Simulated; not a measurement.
**Sn: energies, forces and stress near the listed structure**

Aim: see how energy, forces, stress and gap of Sn answer to further strains and shifts. Nothing is relaxed unless a step says so.

Method: DFT PBE, scalar-relativistic, plane waves, PAW.

1 further run of the same task is left out (set aside as unsound or not needed).

## Step 1: Starting point

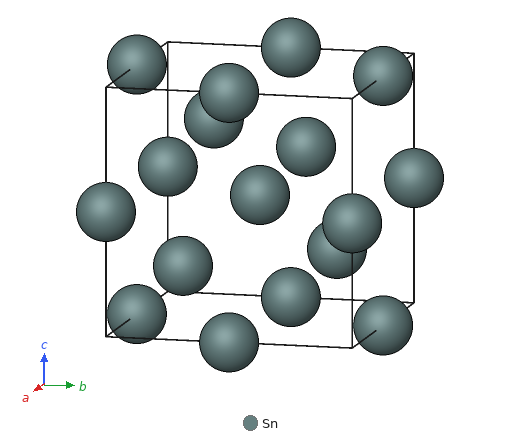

Start, viewed slightly off an axis; tin teal. The cell drawn here is the conventional one.

Coordinates:

```
CELL_PARAMETERS angstrom
0.00000 3.24560 3.24560
3.24560 0.00000 3.24560
3.24560 3.24560 0.00000
ATOMIC_POSITIONS crystal
Sn 0.50000 0.50000 0.50000
Sn 0.75000 0.75000 0.75000
```

The structure comes from the Crystallography Open Database.

## Step 2: A change within a subgroup

The change: strain xx, yy, zz, yz, xz, xy = +0.3, +9.3, +0.3, +0.0, +0.0, +0.0 %.

input.yaml reads:

```yaml
crystal:
  lattice:
    - [0.0, 3.548284656, 3.256180656]
    - [3.256180656, 0.0, 3.256180656]
    - [3.256180656, 3.548284656, 0.0]
  atoms:
    - { symbol: Sn, position: [0.5, 0.5, 0.5] }
    - { symbol: Sn, position: [0.75, 0.75, 0.75] }
basis:
  ecutwfc: 420
kpoints:
  mp_grid: { grid: [10, 10, 10] }
hamiltonian:
  xc: pbe
scf:
  occupations: { method: gaussian, width: 0.1 }
output:
  forces: true
  stress: true
  eigenvalues: true
```

The run is started by

```
> dft run input.yaml --threads 1 --pin off --max-ram 1331MiB --backend cpu --events-out ev --progress --plain --runs-dir out
```

The log of the run (excerpt; [...] marks lines left out):

```text
Warning: RAYON_NUM_THREADS=1 ignored (pool sized by the plan → 1); use --threads N
[...]
Pseudopotentials: kind: paw
Pseudopotential: Sn, paw, valence charge 14, recommended cutoff 420 eV (normal), Sn.paw
Functional definition: PBE
[...]
Crystal: 2 atoms, lattice volume = 75.243 Å³
Basis set: ecut = 420 eV, 1475 PW (Γ), exchange–correlation on 72×64×72 points (8 copies of the dense FFT grid, shifted against one another)
Bands: 18, of which v1, the nominal top of the filled ones, is band 14 counted from 1 (13 counted from 0)
Symmetry: 16 space group operations
Space group: I41/amd (ITA 141), of the structure as read, at distance tolerance 4.2e-5 Å
k-points: 102 of 1000
[...]
SCF iter   1: F=—  HF=-12048.388072 eV  |F-HF|=—  |Δ(HF+E_count)|=         —  Δρ=8.54e-4  dr2=8.52e-4  ethr=1.77e-3  ⟨swp⟩=5.9  Hψ=9506  notcnv=0
[...]
SCF iter   6: F=-12048.387315 eV  HF=-12048.387315 eV  |F-HF|=3.62e-8  |Δ(HF+E_count)|=   1.99e-7  Δρ=7.82e-6  dr2=3.16e-8  ethr=3.57e-10  ⟨swp⟩=6.4  Hψ=8876  notcnv=0
[...]
SCF converged after 6 iterations
Free energy (F): -12048.387315 eV
[...]
E sigma→0 (E₀):  -12048.386905 eV
Entropy (-TS):   -0.000821 eV (-0.411 meV/atom)
Fermi energy:    6.628541 eV
[...]
--- Forces (eV/Å), atoms counted from 1 ---
  atom   1  Sn     0.00000000     0.00000000     0.00000000
  atom   2  Sn     0.00000000     0.00000000     0.00000000
[...]
--- Stress (GPa, compression-positive) ---
        0.162373       0.000000       0.000000
        0.000000      -2.429689       0.000000
        0.000000       0.000000       0.162373
  P = ⅓ Tr σ = -0.7016 GPa (-7.016 kbar)
--- Band table (eV; the first three rows and the last of 102) ---
  k-point 0: bands = ["-14.8610", "-14.8610", "-14.8395", "-14.8087", "-14.8051", "-14.5995", "-14.5865", "-14.5620", "-14.5600", "-14.5600", "-3.3178", "5.3285", "6.3707", "6.9452", "6.9452", "8.7203", "8.7203", "9.0613"]
[...]
```

Run time: 15 s. Hardware: 1 thread of an x86-64 CPU, shared host; peak memory 0.43 GiB.

## Step 3: A distortion of lower symmetry

The change: strain xx, yy, zz, yz, xz, xy = -0.9, -0.9, -0.9, +2.0, +2.0, -2.0 %; atoms moved by 0.15 Å root mean square, at most 0.15 Å.

input.yaml reads:

```yaml
crystal:
  lattice:
    - [0.0, 3.280392832, 3.280392832]
    - [3.280392832, 0.0, 3.280392832]
    - [3.150568832, 3.150568832, 0.129824]
  atoms:
    - { symbol: Sn, position: [0.4866584699, 0.4866584699, 0.5400245904] }
    - { symbol: Sn, position: [0.7633415301, 0.7633415301, 0.7099754096] }
basis:
  ecutwfc: 420
kpoints:
  mp_grid: { grid: [12, 12, 10] }
hamiltonian:
  xc: pbe
scf:
  occupations: { method: gaussian, width: 0.1 }
output:
  forces: true
  stress: true
  eigenvalues: true
```

The run is started by

```
> dft run input.yaml --threads 1 --pin off --max-ram 1331MiB --backend cpu --events-out ev --progress --plain --runs-dir out
```

The log of the run (excerpt; [...] marks lines left out):

```text
Warning: crystal.symmetry: narrowed to the stabiliser of the k-point mesh — unitary ops 12 → 4; excluded 8 operations that carry a point of the 12×12×10 mesh (shift [0, 0, 0]) off the mesh (the run samples exactly the mesh kpoints.mp_grid names, as under crystal.symmetry.detect: false, [...]
Warning: RAYON_NUM_THREADS=1 ignored (pool sized by the plan → 1); use --threads N
[...]
[... 3 set-up lines as earlier in the session ...]
[...]
Crystal: 2 atoms, lattice volume = 66.409 Å³
Basis set: ecut = 420 eV, 1301 PW (Γ), exchange–correlation on 64×64×60 points (8 copies of the dense FFT grid, shifted against one another)
Bands: 18, of which v1, the nominal top of the filled ones, is band 14 counted from 1 (13 counted from 0)
Symmetry: 4 space group operations
k-points: 398 of 1440
[...]
SCF iter   1: F=—  HF=-12048.174545 eV  |F-HF|=—  |Δ(HF+E_count)|=         —  Δρ=1.00e-3  dr2=8.27e-4  ethr=1.77e-3  ⟨swp⟩=5.9  Hψ=37794  notcnv=0
[...]
SCF iter   7: F=-12048.173140 eV  HF=-12048.173140 eV  |F-HF|=2.50e-8  |Δ(HF+E_count)|=   1.01e-7  Δρ=1.03e-5  dr2=5.13e-8  ethr=3.57e-10  ⟨swp⟩=5.6  Hψ=27544  notcnv=0
[...]
SCF converged after 7 iterations
Free energy (F): -12048.173140 eV
[...]
E sigma→0 (E₀):  -12048.172704 eV
Entropy (-TS):   -0.000874 eV (-0.437 meV/atom)
Fermi energy:    8.337026 eV
[...]
--- Forces (eV/Å), atoms counted from 1 ---
  atom   1  Sn    -0.67475932    -0.67475932     0.66742642
  atom   2  Sn     0.67475932     0.67475932    -0.66742642
[...]
--- Stress (GPa, compression-positive) ---
        4.789152      -1.703795       1.702007
       -1.703795       4.789152       1.702007
        1.702007       1.702007       4.792442
  P = ⅓ Tr σ = 4.7902 GPa (47.902 kbar)
--- Band table (eV; the first three rows and the last of 398) ---
  k-point 0: bands = ["-13.5659", "-13.5659", "-13.5575", "-13.4924", "-13.4921", "-13.2041", "-13.2040", "-13.1678", "-13.1676", "-13.1361", "-2.5753", "7.5669", "7.7901", "7.7908", "9.3812", "10.1842", "10.5535", "10.5537"]
[...]
```

Wall time 48 s (1 thread of an x86-64 CPU, shared host); peak memory 0.64 GiB.

## Step 4: A change within the space group

Against the listed cell: strain xx, yy, zz, yz, xz, xy = -1.7, -1.7, -1.7, +0.0, +0.0, +0.0 %.

input.yaml reads:

```yaml
crystal:
  lattice:
    - [0.0, 3.19172304, 3.19172304]
    - [3.19172304, 0.0, 3.19172304]
    - [3.19172304, 3.19172304, 0.0]
  atoms:
    - { symbol: Sn, position: [0.5, 0.5, 0.5] }
    - { symbol: Sn, position: [0.75, 0.75, 0.75] }
basis:
  ecutwfc: 420
kpoints:
  mp_grid: { grid: [12, 12, 12] }
hamiltonian:
  xc: pbe
scf:
  occupations: { method: gaussian, width: 0.1 }
output:
  forces: true
  stress: true
  eigenvalues: true
```

The run is started by

```
> dft run input.yaml --threads 1 --pin off --max-ram 1331MiB --backend cpu --events-out ev --progress --plain --runs-dir out
```

The log of the run (excerpt; [...] marks lines left out):

```text
Warning: RAYON_NUM_THREADS=1 ignored (pool sized by the plan → 1); use --threads N
[...]
[... 3 set-up lines as earlier in the session ...]
[...]
Crystal: 2 atoms, lattice volume = 65.029 Å³
Basis set: ecut = 420 eV, 1243 PW (Γ), exchange–correlation on 64×64×64 points (8 copies of the dense FFT grid, shifted against one another)
Bands: 18, of which v1, the nominal top of the filled ones, is band 14 counted from 1 (13 counted from 0)
Symmetry: 48 space group operations
Space group: Fd-3m (ITA 227), of the structure as read, at distance tolerance 4.0e-5 Å
k-points: 72 of 1728
[...]
SCF iter   1: F=—  HF=-12048.281365 eV  |F-HF|=—  |Δ(HF+E_count)|=         —  Δρ=6.58e-4  dr2=2.06e-4  ethr=1.77e-3  ⟨swp⟩=5.8  Hψ=6836  notcnv=0
[...]
SCF iter   6: F=-12048.280436 eV  HF=-12048.280436 eV  |F-HF|=3.34e-8  |Δ(HF+E_count)|=   3.38e-7  Δρ=8.24e-6  dr2=3.01e-8  ethr=3.57e-10  ⟨swp⟩=4.4  Hψ=5812  notcnv=0
[...]
SCF converged after 6 iterations
Free energy (F): -12048.280436 eV
[...]
E sigma→0 (E₀):  -12048.280175 eV
Entropy (-TS):   -0.000522 eV (-0.261 meV/atom)
Fermi energy:    8.533999 eV
[...]
--- Forces (eV/Å), atoms counted from 1 ---
  atom   1  Sn    -0.00000000     0.00000000     0.00000000
  atom   2  Sn    -0.00000000    -0.00000000    -0.00000000
[...]
--- Stress (GPa, compression-positive) ---
        6.052041      -0.000000       0.000000
       -0.000000       6.052041       0.000000
        0.000000       0.000000       6.052041
  P = ⅓ Tr σ = 6.0520 GPa (60.520 kbar)
--- Band table (eV; the first three rows and the last of 72) ---
  k-point 0: bands = ["-13.3177", "-13.3177", "-13.3177", "-13.2509", "-13.2509", "-12.8982", "-12.8982", "-12.8982", "-12.8831", "-12.8831", "-2.4695", "8.1937", "8.5644", "8.5644", "8.5644", "10.6417", "10.6417", "10.6417"]
[...]
```

Run time: 8.8 s. Hardware: 1 thread of an x86-64 CPU, shared host; peak memory 0.38 GiB.

## Step 5: Results

```
step                             case  energy (meV/atom)  pressure (GPa)  largest force (eV/Å)  gap on the mesh (eV)
   2       a change within a subgroup               +0.0            -0.7                  0.00                  0.00
   3   a distortion of lower symmetry            +107.1*             4.8                  1.16                  0.00
   4  a change within the space group             +53.4*             6.1                  0.00                  0.00
```

Energies are counted from step 2, with the smearing taken to zero; a star marks another k mesh, which can shift energies by itself, so starred rows don't rank against the others. A gap of 0.00 means none on the mesh at this level.

**Reading.** Among the distorted cells of the listed formula and level the largest force, 1.16 eV/Å, comes in step 3, shared by 2 atoms. The distorted cells of the listed formula and level show no gap on the mesh.
